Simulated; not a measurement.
# The vacancy V_O (site 1) in ZrO2 (P2_1/c) at charge −1

Wanted: the geometry of V_O (site 1) at charge −1 in ZrO2 (P2_1/c), and the states that it brings. We take a cell of 96 host atoms with 1 O taken out.

Calculated with an electronic-structure code; plane-wave PAW DFT, r2SCAN; relaxation and single points of a defect supercell at fixed charge in a uniform background.

## (1) The starting structure

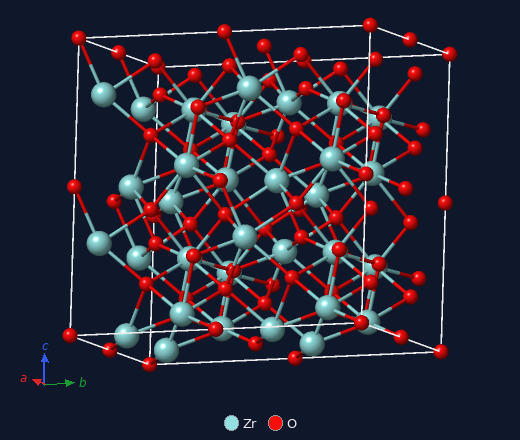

The cell as given, slightly off an axis (zirconium light teal, oxygen red). Bonds to atoms that aren't drawn are left out. Some periodic images of atoms are drawn too.

The cell holds 95 atoms: 32 Zr and 63 O. Cell: a = 10.304 Å, b = 10.454 Å, c = 10.658 Å, α = 90.0°, β = 99.4°, γ = 90.0°. It derives from ZrO2 (space group P2_1/c). Nearest the centre at fractional (0.465, 0.417, 0.578): Zr14 at 2.05 Å, Zr87 at 2.07 Å, Zr1 at 2.16 Å, O10 at 2.55 Å, O76 at 2.58 Å, O11 at 2.80 Å, O23 at 2.80 Å, O65 at 2.85 Å. The cell carries charge −1.

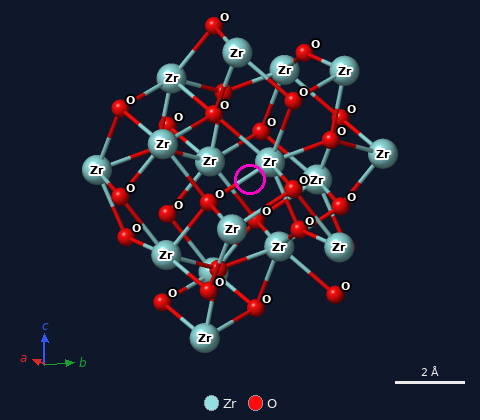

The atoms within 5 Å of the centre. A ring marks the centre wherever it is empty.

The host's dielectric constants go in as inputs: principal values (4.99, 5.46, 5.48) for the electrons alone, principal values (17.55, 22.75, 24.92) with the ions, computed on the host (DFPT, PBEsol, on the r2SCAN cell), and a cell off the functional's own equilibrium shifts the ionic part.

The cell's shortest repeat is 10.3 Å.

The run is spin-polarised, with the moment locked to 1 μB.

## (2) Geometry, r2SCAN

Each atom starts 0.05 Å or so off its site in a random direction. Forces are taken at one point at (¼, ¼, ¼). The cell holds 1 electron more than the neutral one, with a uniform background that keeps it neutral on the whole. The electron count is odd, so at least one spin is unpaired; this run locks the moment at 1 μB.

Contents of qm1_M1.relax/input.yaml:

```yaml
crystal:
  lattice:
    - [5.15224356, 0.0, 0.00176417]
    - [0.0, 5.22701853, 0.0]
    - [-0.87177064, 0.0, 5.25741753]
  atoms:
    - { symbol: Zr, position: [0.7238563, 0.95788826, 0.79024022] }
    - { symbol: Zr, position: [0.7238563, 0.54211174, 0.29024022] }
    - { symbol: Zr, position: [0.2761437, 0.45788826, 0.70975978] }
    - { symbol: Zr, position: [0.2761437, 0.04211174, 0.20975978] }
    - { symbol: O, position: [0.06920479, 0.16631108, 0.84402479] }
    - { symbol: O, position: [0.06920479, 0.33368892, 0.34402479] }
    - { symbol: O, position: [0.55039684, 0.25737204, 0.0220931] }
    - { symbol: O, position: [0.44960316, 0.75737204, 0.4779069] }
    - { symbol: O, position: [0.55039684, 0.24262796, 0.5220931] }
    - { symbol: O, position: [0.44960316, 0.74262796, 0.9779069] }
    - { symbol: O, position: [0.93079521, 0.66631108, 0.65597521] }
    - { symbol: O, position: [0.93079521, 0.83368892, 0.15597521] }
  supercell: [2, 2, 2]
  defects: [{ vacancy: 23 }]
total_charge: -1
basis:
  ecutwfc: 500
  xc_grid: 2
hamiltonian:
  xc: r2scan
  pseudopotentials: { kind: paw, paw: { folder: soft_1 } }
kpoints:
  mp_grid: { grid: [1, 1, 1], shift: [0.25, 0.25, 0.25] }
magnetization:
  spin_polarized: true
  initial_magnetization: 1
  spin_locking: { lock_magnetization: hard }
scf:
  occupations: { method: fixed }
  max_iter: 60
output:
  forces: true
  charged_corrections:
    epsilon: [[5.41, 0.0, 0.17], [0.0, 5.46, 0.0], [0.17, 0.0, 5.06]]
    static_epsilon: [[24.57, 0.0, 1.56], [0.0, 22.75, 0.0], [1.56, 0.0, 17.9]]
relax:
  f_tol: 0.02
  max_steps: 80
  random_displacement: { amplitude: 0.05, seed: 5255 }
checkpoint:
  write: "../qm1_M1.relax.run"
  compress: false
  write_wavefunctions: true
  write_every: 100000
```

Run with:

```
> dft run input.yaml --threads 8 --pin off --max-ram 15073MiB --backend cpu --events-out ev --progress --plain --runs-dir out
```

Numbers of over 12 decimals in the logs are rounded to 6 here.

The log of the run:

```text
[... repeated set-up lines and file paths are left out, and long positions are rounded to six places ...]
Warning: This run holds its total moment fixed (magnetization.spin_locking.lock_magnetization: hard) and mixes its density by anderson or broyden (scf.mixing.algorithm, typed or taken by auto). [...]
Engine: dft, aarch64-unknown-linux-gnu
Pseudopotentials: kind: paw
Pseudopotential: Zr, paw, valence charge 12, recommended cutoff 500 eV (meta_gga), soft_1/Zr.paw
Pseudopotential: O, paw, valence charge 6, recommended cutoff 500 eV (meta_gga), soft_1/O.paw
Functional definition: r2SCAN
  parameter k0 = 0.174
  parameter k1 = 0.065
  parameter a1 = 4.9479
  exchange = r2scan_x(k0 = k0, k1 = k1, a1 = a1)
  correlation = r2scan_c
Crystal: 95 atoms, lattice volume = 1132.759 Å³
Basis set: ecut = 500 eV, 28759 PW (Γ), exchange–correlation on 160×160×160 points (8 copies of the dense FFT grid, shifted against one another)
Bands: 477, of which v1, the nominal top of the filled ones, is band 382 counted from 1 (381 counted from 0)
Symmetry: 1 space group operations
k-points: 1
Non-local potential: Zr, projectors of the file, l = 0: 3, l = 1: 2, l = 2: 2, l = 3: 1
Non-local potential: O, projectors of the file, l = 0: 2, l = 1: 2, l = 2: 1
PAW form: soft (Blöchl's): semilocal exchange-correlation on the pseudo side does not see the compensation charge
PAW frozen core: Zr, regenerated for the run's functional (the file was generated under x = pbe(κ = 0.804, μ = 0.219515), c = pbe(β = 0.066725))
PAW frozen core: O, regenerated for the run's functional (the file was generated under x = pbe(κ = 0.804, μ = 0.219515), c = pbe(β = 0.066725))
PAW one-centre angular grid: Zr, 590 points (default); XC on 160 Gauss nodes
PAW one-centre angular grid: O, 302 points (default); XC on 160 Gauss nodes
Initial density: superposition of atomic densities (chi_scale 0.1, normalization cell, long waves kept (reshape's long-wave potential 0.29 eV rms))
Starting moments: Σ|m| = 1 μB on 95 of 95 sites
Initial wavefunctions: pseudopotential atomic-orbital guess
Functional: x = r2scan, c = r2scan; τ floored in thin density (d = 2e-4 eV/Å³)
SCF iter   1: F=—  HF=-170231.211689 eV  |F-HF|=—  |Δ(HF+E_count)|=         —  Δρ=3.00e-2 (↑2.99e-2 ↓3.00e-2)  dr2=4.60e1  dr2_τ=2.02e0  dr2_m=8.20e-2  M=1.000 μB ∫|m|=1.057 μB  β_m=1.20  ethr=3.10e-3  ⟨swp⟩=5.0  Hψ=2622  notcnv=0  defer=184
preconditioner: auto → Resta (q_TF=auto, 2.554 Å⁻¹)  ε∞=5.1  [insulator: Δε(μ)=0.179 eV  Ē_g=12.243 eV  n_scr=316 (ndim 8)  ℏωp=24.8 eV  f_vac=0.000  ε∞_Penn≈5.1]
spin=Collinear: Resta preconditioning applied to the charge; magnetization (m = ρ↑ − ρ↓) channel mixes plain (no charge-response kernel on spin).
SCF iter   2: F=—  HF=-170232.197291 eV  |F-HF|=—  |Δ(HF+E_count)|=   9.86e-1  Δρ=2.14e-2 (↑2.14e-2 ↓2.14e-2)  dr2=2.17e1  dr2_τ=2.54e-1  dr2_m=3.56e-3  M=1.000 μB ∫|m|=1.121 μB  β_m=1.20  ethr=3.10e-3  ⟨swp⟩=3.0  Hψ=1780  notcnv=0  defer=182  κ⁻¹=1.0e0(r=1)
SCF iter   3: F=—  HF=-170235.004301 eV  |F-HF|=—  |Δ(HF+E_count)|=    2.81e0  Δρ=1.27e-2 (↑1.27e-2 ↓1.25e-2)  dr2=5.63e0  dr2_τ=8.88e-2  dr2_m=3.96e-2  M=1.000 μB ∫|m|=1.153 μB  β_m=1.20  ethr=2.85e-3  ⟨swp⟩=4.0  Hψ=2324  notcnv=0  defer=183  κ⁻¹=1.5e-1(r=2)
SCF iter   4: F=—  HF=-170235.727598 eV  |F-HF|=—  |Δ(HF+E_count)|=   7.23e-1  Δρ=7.36e-3 (↑7.36e-3 ↓7.12e-3)  dr2=2.32e0  dr2_τ=2.63e-2  dr2_m=6.96e-3  M=1.000 μB ∫|m|=1.175 μB  β_m=1.20  ethr=7.37e-4  ⟨swp⟩=2.5  Hψ=1608  notcnv=0  defer=183  κ⁻¹=3.3e-2(r=3)
SCF iter   5: F=—  HF=-170235.680173 eV  |F-HF|=—  |Δ(HF+E_count)|=   4.74e-2  Δρ=3.43e-3 (↑3.06e-3 ↓3.43e-3)  dr2=5.63e-1  dr2_τ=6.95e-3  dr2_m=6.64e-3  M=1.000 μB ∫|m|=1.194 μB  β_m=1.20  ethr=3.04e-4  ⟨swp⟩=3.0  Hψ=1265  notcnv=0  defer=187  κ⁻¹=1.6e-2(r=4)
SCF iter   6: F=—  HF=-170235.703097 eV  |F-HF|=—  |Δ(HF+E_count)|=   2.29e-2  Δρ=1.51e-3 (↑1.51e-3 ↓1.45e-3)  dr2=1.10e-1  dr2_τ=1.54e-3  dr2_m=2.36e-3  M=1.000 μB ∫|m|=1.142 μB  β_m=1.20  ethr=7.37e-5  ⟨swp⟩=3.5  Hψ=1251  notcnv=0  defer=187  κ⁻¹=2.6e-3(r=5)
SCF iter   7: F=—  HF=-170235.713342 eV  |F-HF|=—  |Δ(HF+E_count)|=   1.02e-2  Δρ=1.09e-3 (↑1.09e-3 ↓1.08e-3)  dr2=5.00e-2  dr2_τ=7.90e-4  dr2_m=2.63e-4  M=1.000 μB ∫|m|=1.130 μB  β_m=1.20  ethr=1.44e-5  ⟨swp⟩=3.0  Hψ=1622  notcnv=0  defer=187  κ⁻¹=8.5e-4(r=6)
SCF iter   8: F=—  HF=-170235.726069 eV  |F-HF|=—  |Δ(HF+E_count)|=   1.27e-2  Δρ=5.94e-4 (↑5.94e-4 ↓5.52e-4)  dr2=1.19e-2  dr2_τ=2.24e-4  dr2_m=2.95e-4  M=1.000 μB ∫|m|=1.129 μB  β_m=1.20  ethr=6.55e-6  ⟨swp⟩=3.5  Hψ=1497  notcnv=0  defer=187  κ⁻¹=1.3e-4(r=7)
SCF iter   9: F=—  HF=-170235.729099 eV  |F-HF|=—  |Δ(HF+E_count)|=   3.03e-3  Δρ=3.27e-4 (↑3.27e-4 ↓3.15e-4)  dr2=4.07e-3  dr2_τ=6.57e-5  dr2_m=3.17e-5  M=1.000 μB ∫|m|=1.128 μB  β_m=1.20  ethr=1.56e-6  ⟨swp⟩=2.0  Hψ=1265  notcnv=0  defer=187  κ⁻¹=6.8e-5(r=8)
SCF iter  10: F=—  HF=-170235.728386 eV  |F-HF|=—  |Δ(HF+E_count)|=   7.13e-4  Δρ=1.11e-4 (↑1.11e-4 ↓1.08e-4)  dr2=5.36e-4  dr2_τ=1.10e-5  dr2_m=1.06e-5  M=1.000 μB ∫|m|=1.127 μB  β_m=1.20  ethr=5.33e-7  ⟨swp⟩=2.5  Hψ=1584  notcnv=0  defer=187  κ⁻¹=2.4e-5(r=8)
SCF iter  11: F=—  HF=-170235.728519 eV  |F-HF|=—  |Δ(HF+E_count)|=   1.33e-4  Δρ=7.49e-5 (↑7.49e-5 ↓6.90e-5)  dr2=1.80e-4  dr2_τ=4.35e-6  dr2_m=2.62e-6  M=1.000 μB ∫|m|=1.127 μB  β_m=1.20  ethr=7.02e-8  ⟨swp⟩=2.5  Hψ=1539  notcnv=0  defer=187  κ⁻¹=2.6e-5(r=8)
SCF iter  12: F=—  HF=-170235.728612 eV  |F-HF|=—  |Δ(HF+E_count)|=   9.27e-5  Δρ=3.75e-5 (↑3.69e-5 ↓3.75e-5)  dr2=4.21e-5  dr2_τ=1.15e-6  dr2_m=4.15e-7  M=1.000 μB ∫|m|=1.127 μB  β_m=1.20  ethr=2.36e-8  ⟨swp⟩=2.5  Hψ=1630  notcnv=0  defer=187  κ⁻¹=1.8e-5(r=8)
SCF iter  13: F=—  HF=-170235.728640 eV  |F-HF|=—  |Δ(HF+E_count)|=   2.86e-5  Δρ=1.72e-5 (↑1.72e-5 ↓1.70e-5)  dr2=1.07e-5  dr2_τ=2.27e-7  dr2_m=2.04e-7  M=1.000 μB ∫|m|=1.127 μB  β_m=1.20  ethr=5.52e-9  ⟨swp⟩=3.0  Hψ=1541  notcnv=0  defer=187  κ⁻¹=1.0e-5(r=8)
SCF iter  14: F=-170235.728645 eV  HF=-170235.728644 eV  |F-HF|=2.93e-7  |Δ(HF+E_count)|=   3.95e-6  Δρ=8.88e-6 (↑8.88e-6 ↓8.73e-6)  dr2=3.20e-6  dr2_τ=4.78e-8  dr2_m=1.90e-8  M=1.000 μB ∫|m|=1.127 μB  ethr=1.31e-9  ⟨swp⟩=3.0  Hψ=2487  notcnv=0
SCF 1 converged in 14 iterations: F = -170235.728645 eV  dr2 = 3.20e-6
  greatest PAW one-centre occupation: 1.005 electrons in one spin orbital (limit 2), on the Zr atom at site 15 (counted from 0), in its partial waves of l = 0
relax step   1: F+E_penalty+E_count = -170235.72864471 eV  Δ(F+E_penalty+E_count) = +0.000e0 eV  max|allowed force component| = 1.749e0 eV/Å  Δτ_max = 0.0000 Å  (14 SCF iters, dr2 threshold 1.00e-5 eV, accepted)
[...]
SCF iter   4: F=—  HF=-170237.636120 eV  |F-HF|=—  |Δ(HF+E_count)|=   6.92e-5  Δρ=5.07e-5 (↑4.84e-5 ↓5.07e-5)  dr2=8.80e-5  dr2_τ=1.39e-6  dr2_m=2.67e-7  M=1.000 μB ∫|m|=1.192 μB  β_m=1.20  ethr=1.08e-7  ⟨swp⟩=2.0  Hψ=1294  notcnv=0  defer=182  κ⁻¹=8.4e-4(r=3)
SCF iter   5: F=—  HF=-170237.634320 eV  |F-HF|=—  |Δ(HF+E_count)|=   1.80e-3  Δρ=2.14e-5 (↑2.13e-5 ↓2.14e-5)  dr2=1.80e-5  dr2_τ=2.82e-7  dr2_m=3.75e-8  M=1.000 μB ∫|m|=1.192 μB  β_m=1.20  ethr=1.15e-8  ⟨swp⟩=2.0  Hψ=1473  notcnv=0  defer=182  κ⁻¹=2.1e-4(r=4)
SCF iter   6: F=—  HF=-170237.634323 eV  |F-HF|=—  |Δ(HF+E_count)|=   3.19e-6  Δρ=9.58e-6 (↑9.50e-6 ↓9.58e-6)  dr2=3.23e-6  dr2_τ=5.13e-8  dr2_m=2.82e-8  M=1.000 μB ∫|m|=1.192 μB  β_m=1.20  ethr=2.36e-9  ⟨swp⟩=3.0  Hψ=1475  notcnv=0  defer=182  κ⁻¹=6.0e-5(r=5)
SCF iter   7: F=—  HF=-170237.634325 eV  |F-HF|=—  |Δ(HF+E_count)|=   1.20e-6  Δρ=4.50e-6 (↑4.36e-6 ↓4.50e-6)  dr2=6.47e-7  dr2_τ=1.16e-8  dr2_m=7.09e-9  M=1.000 μB ∫|m|=1.192 μB  β_m=1.20  ethr=4.23e-10  ⟨swp⟩=2.5  Hψ=1477  notcnv=0  defer=182  κ⁻¹=1.1e-5(r=6)
SCF iter   8: F=—  HF=-170237.634325 eV  |F-HF|=—  |Δ(HF+E_count)|=   2.50e-7  Δρ=2.64e-6 (↑2.64e-6 ↓2.59e-6)  dr2=2.14e-7  dr2_τ=4.04e-9  dr2_m=2.18e-9  M=1.000 μB ∫|m|=1.192 μB  β_m=1.20  ethr=8.47e-11  ⟨swp⟩=3.0  Hψ=1476  notcnv=0  defer=182  κ⁻¹=3.6e-6(r=7)
SCF iter   9: F=-170237.634325 eV  HF=-170237.634325 eV  |F-HF|=1.21e-8  |Δ(HF+E_count)|=   6.78e-8  Δρ=1.43e-6 (↑1.38e-6 ↓1.43e-6)  dr2=8.01e-8  dr2_τ=1.19e-9  dr2_m=3.17e-10  M=1.000 μB ∫|m|=1.192 μB  ethr=1.31e-11  ⟨swp⟩=4.0  Hψ=2491  notcnv=0
SCF 13 converged in 9 iterations: F = -170237.634325 eV  dr2 = 8.01e-8
relax step  13: F+E_penalty+E_count = -170237.63432488 eV  Δ(F+E_penalty+E_count) = -1.342e-3 eV  max|allowed force component| = 1.938e-2 eV/Å  Δτ_max = 0.0053 Å  (9 SCF iters, accepted)
NSCF: frozen V_eff on 1 k-points
the band table was solved once a step of the walk had ended and its energy, with any forces and stress, was formed, with the checks that follow a solve (3888 applications of the Hamiltonian). They found nothing against the state; [...]
iter 1 solved again at ethr=1.05e-11 eV; its pass at ethr=3.10e-3 eV (dr2=8.00e-8 eV) is discarded
SCF iter   1: F=—  HF=-170237.634325 eV  |F-HF|=—  |Δ(HF+E_count)|=         —  Δρ=1.43e-6 (↑1.38e-6 ↓1.43e-6)  dr2=8.01e-8  dr2_τ=1.19e-9  dr2_m=3.16e-10  M=1.000 μB ∫|m|=1.192 μB  β_m=1.20  ethr=1.05e-11  ⟨swp⟩=1.0  Hψ=2648  notcnv=0
SCF iter   2: F=-170237.634325 eV  HF=-170237.634325 eV  |F-HF|=1.26e-8  |Δ(HF+E_count)|=   1.17e-8  Δρ=1.07e-6 (↑1.06e-6 ↓1.07e-6)  dr2=4.59e-8  dr2_τ=6.68e-10  dr2_m=7.66e-11  M=1.000 μB ∫|m|=1.192 μB  ethr=1.05e-11  ⟨swp⟩=3.5  Hψ=2078  notcnv=0
SCF 14 converged in 2 iterations: F = -170237.634325 eV  dr2 = 4.59e-8
NSCF: frozen V_eff on 1 k-points
the band table was solved once a step of the walk had ended and its energy, with any forces and stress, was formed, with the checks that follow a solve (2674 applications of the Hamiltonian). They found nothing against the state; [...]
SCF converged after 2 iterations
Stability not checked: this state was not tested for a lower state beside it, because the mixer in use, unlike msr1, does not test its closes by its own steps (another_mixer; see scf.mixing.algorithm and scf.lower_state_search)
Magnetization: 1.0000 μB (382.0000 up, 381.0000 down)
Absolute magnetization: 1.2075 μB (∫|ρ↑−ρ↓|, with the PAW one-centre terms)
Spin contamination: 0.0166 ħ² per cell (⟨S²⟩ above its minimum at these occupations)
Per-site moments (μB) at R_I (Å): [(-0.00248654, 0.842975), (0.00367883, 0.846762), (0.010991, 0.850018), [... 92 left out ...]
Free energy (F): -170237.634325 eV
Harris-Foulkes:  -170237.634325 eV  (|F-HF|=1.26e-8)
Internal energy: -170237.634325 eV  (E = F + TS)
E sigma→0 (E₀):  -170237.634325 eV
Fermi energy:    13.815333 (↑ 13.815333, ↓ 12.953832) eV
--- Per-component energies (eV) ---
  E_band       = -3694.524534
  E_kinetic    = 20885.315837
  E_local      = -40063.408534  (includes V_loc(G=0)·N_el)
  E_nonlocal   = 5552.045270
  E_hartree    = 14013.207838
  E_xc         = -9322.366797
  E_vxc        = -13021.775551  (∫ρ·V_xc dr)
  E_paw        = -105757.673165  (= ΣΔE_a)
  E_vpaw       = -5868.423482  (= ΣTr[D̂ρ^β])
  E_aug_tail   = 0.016739  (compensation charges beyond the density's cutoff)
  E_vtau       = 795.288518  (kinetic-family band-sum trace: ∫τ·v_τ [+ j·A + Jᵃ·Aᵃ] dr)
  E_ewald      = -55537.487485
  E_core_change = -7.284029  (= ΣΔE_core)
  E_smearing   = -0.000000  (= −TS)
  E_closure    = -0.000000  (closes the sum)
  E_deformation_potential = -20.043298  (in the stress; not in F)
  Σ components = -170237.634325   (vs F -170237.634325, Δ=0.00e0)
--- Forces (eV/Å), atoms counted from 1 ---
  atom   1  Zr     0.00426475     0.00235618    -0.00476004
  atom   2  Zr     0.00174581     0.00062502    -0.00933722
  [... 7 atoms left out ...]
  atom  10  O     -0.00120963     0.00043187     0.00817810
  atom  11  O     -0.00284451     0.00149689     0.00424780
  [... 2 atoms left out ...]
  atom  14  Zr    -0.00218737    -0.00657565     0.00030157
  [... 8 atoms left out ...]
  atom  23  O      0.00471750     0.00128886    -0.00466346
  [... 41 atoms left out ...]
  atom  65  O     -0.00360697     0.00423341     0.00144511
  [... 1 atom left out ...]
  atom  67  O     -0.00363982    -0.00082595    -0.00140281
  [... 8 atoms left out ...]
  atom  76  O     -0.00475006     0.00170239     0.00099886
  [... 10 atoms left out ...]
  atom  87  Zr     0.01430555     0.00179725    -0.00217878
  [... 1 atom left out ...]
  atom  89  O     -0.00592071    -0.00262249     0.00435925
  [... 6 atoms left out ...]
  max |Σ_I F_I| component: 1.43e-3 eV/Å
--- Charged-cell corrections in eV (Makov–Payne, q = -1.000 e, ε = [[24.570, 0.000, 1.560], [0.000, 22.750, 0.000], [1.560, 0.000, 17.900]]) ---
  F (periodic)     = -170237.634325  (uncorrected; the corrections below are reported, never added to it)
  E_corr1          = +0.090423  (monopole, q²α_M/2ε̄L, of the cell on which ε is isotropic)
  F Makov-Payne    = -170237.543902  (F + E_corr1; no measured alignment; for a localised charge, not one spread in a band: unchecked)
  no potential alignment in this run, which stands beside a crystal: run the host's input off dft write-host-input, and read the two finished runs by dft place-levels (neither reads a slab, a wire or a sheet, whose cell leaves a vacuum)
--- Band table (eV) ---
  k-point 0 ↑: bands = ["-39.1234", "-39.0958", "-39.0888", "-39.0843", [... 469 left out ...] "17.3603", "17.3946", "17.4030", "17.4500"]
  k-point 0 ↓: bands = ["-39.1238", "-39.0945", "-39.0871", "-39.0828", [... 469 left out ...] "17.3725", "17.4072", "17.4224", "17.4744"]
--- Relaxed structure (13 steps of the walk, 10 accepted, 0 SCFs on fresh bases) ---
  F+E_penalty+E_count = -170237.63432488 eV   max|allowed force component| = 1.938e-2 eV/Å
  atoms:
    - { symbol: Zr, position: [0.362490, 0.478325, 0.395281] }
    - { symbol: Zr, position: [0.361256, 0.271801, 0.144506] }
    [... 7 atoms left out ...]
    - { symbol: O, position: [0.227353, 0.372005, 0.487694] }
    - { symbol: O, position: [0.465790, 0.334378, 0.326261] }
    [... 2 atoms left out ...]
    - { symbol: Zr, position: [0.364677, 0.280859, 0.643177] }
    [... 8 atoms left out ...]
    - { symbol: O, position: [0.467004, 0.334894, 0.825237] }
    [... 41 atoms left out ...]
    - { symbol: O, position: [0.538503, 0.171369, 0.669404] }
    [... 1 atom left out ...]
    - { symbol: O, position: [0.723385, 0.378320, 0.738627] }
    [... 8 atoms left out ...]
    - { symbol: O, position: [0.534424, 0.579544, 0.425812] }
    [... 10 atoms left out ...]
    - { symbol: Zr, position: [0.635893, 0.519423, 0.605123] }
    [... 1 atom left out ...]
    - { symbol: O, position: [0.533667, 0.665347, 0.672632] }
    [... 6 atoms left out ...]
```

The job ended after 18 min (8 threads of Arm Neoverse V1, shared host; peak memory 7.7 GiB; 2.2 h of CPU time).

(Part 1 of 2 ends here.)

[Logs are printed without paths, hosts, clocks, repeated set-up lines and the standing remarks that a program may print on its own settings, such as how far it seeks lower states.]

[Hosts, paths, dates, database ids (printed as entryN), source tags and the programs' standing remarks are cut or masked in the printed files.]

[A defect's name tells the site on which it was built; relaxed atoms can leave that site.]

[For some hosts the program warned that the k-mesh of the response run may be too coarse for force constants and the static dielectric constant; such warnings are not shown here.]
